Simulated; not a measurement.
# AlN: what the fields show

```
Al N
1.0
     3.19622    0.00000    0.00000
    -1.59811    2.76801    0.00000
     0.00000    0.00000    4.20655
Al N
2 2
Cartesian
  0.0000 1.8453 3.1549
  1.5981 0.9227 1.0516
  0.0000 1.8453 1.0516
  1.5981 0.9227 3.1549
```

Space group P6₃/mmc; a structure from a database of computed crystals, not necessarily the ambient phase; computed pressure about 14 GPa in this cell.

Theory: DFT PBEsol, scalar-relativistic, plane waves, PAW.

Core electrons are frozen (PAW), and the valence fields are smoothed inside the atomic spheres.

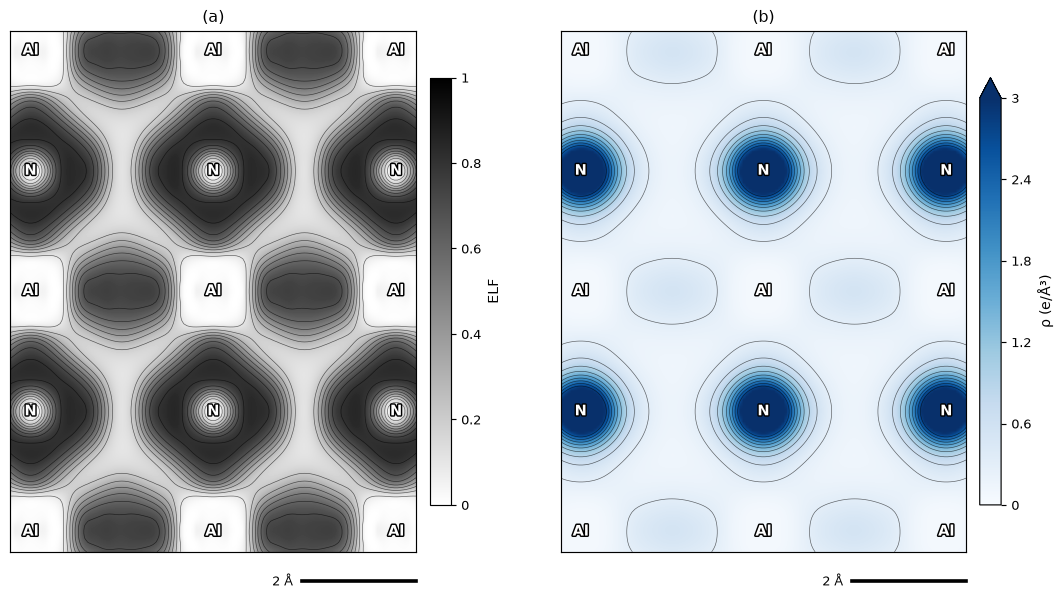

Figure 1. (a) electron localisation function; (b) valence charge density (pseudo) on the (100) plane of the conventional cell.

Question: What do the fields say about this system?

Answer:
- Atoms in the plane: Al and N.
- Atoms just off the plane (Al, 0.9 Å away and N, 0.9 Å away) can leave unmarked features too.
- Al–N (2.10 Å): ρ at the midpoint is about 0.45 e/Å³; the ELF peaks at about 0.85 in the valence shell of N, 0.8 Å from its nucleus, and is about 0.75 at the midpoint.
- Between the atoms the lowest density in this plane is 0.13 e/Å³.

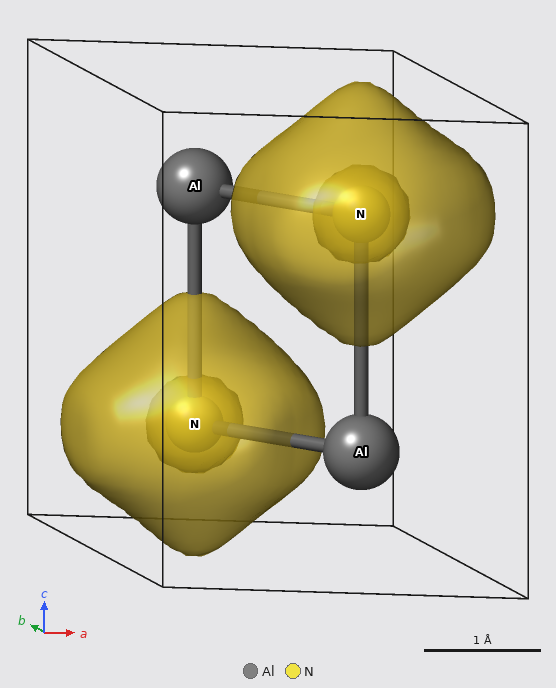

Figure 2. Isosurface of the electron localisation function at 0.65 (yellow), seen slightly off an axis. Only the valence region is drawn (cores and ρ < 0.01 e/Å³ removed). Sticks mark near contacts.

Question: Identify the bonds, lone pairs and shells in this picture.

Answer: The surface consists of two regions on N in which the atom's valence shell and bonds are merged, counted in one cell of 4 atoms. Any copies at cell faces, edges or corners count once. Profiles from the grid: Al–N (1.85 Å): the ELF peaks at about 0.90 in the valence shell of N, 0.7 Å from its nucleus, and is about 0.85 at the midpoint.

Question: Metal or insulator at this level of theory?

Answer: It is gapped, with a Kohn–Sham gap of 3.6 eV on the k-point mesh (the band edges may lie off the mesh, which would make the gap smaller).

Timing: the PBEsol single point behind this (4 atoms in its input) needed 0.7 s of wall time on one thread of AMD EPYC 9R45 (Zen 5), with a peak memory of 0.37 GiB. Command: `dft run input.yaml --threads 1 --pin off --max-ram 2048MiB --backend cpu --events-out ev --progress --plain --runs-dir out`. The host was shared with other jobs. The program was a development build.
